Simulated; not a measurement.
# Neighbours in Sc₃InC, shell by shell

Sc₃InC in the cubic space group Pm3̄m, with a = 4.502 Å. The picture shows the structure after relaxing cell and atoms with PBEsol.

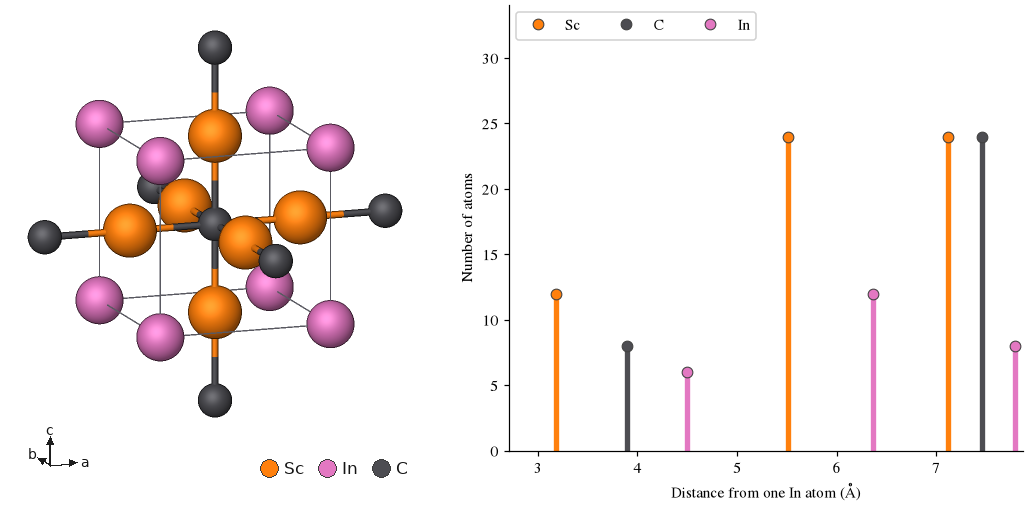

Counting outward from one In, the atoms come in shells: 12 Sc at 3.18 Å, 8 C at 3.90 Å, 6 In at 4.50 Å and 24 Sc at 5.51 Å. These are the distances at which a pair distribution function of the crystal peaks. The nearest other In atoms lie 4.50 Å away, 1.41 times as far as the first shell.

```
distance (Å)  element  atoms
       3.184       Sc     12
       3.899        C      8
       4.502       In      6
       5.514       Sc     24
       6.367       In     12
       7.119       Sc     24
       7.466        C     24
       7.798       In      8
```

Whether Sc₃InC takes this structure at room conditions isn't tested here.

The run (cell relaxation, PBEsol, Sc3InC, 5 atoms, k-mesh 8×8×8, cutoff 420 eV) took 5.1 s on 4 threads of Arm Neoverse V1, shared host.
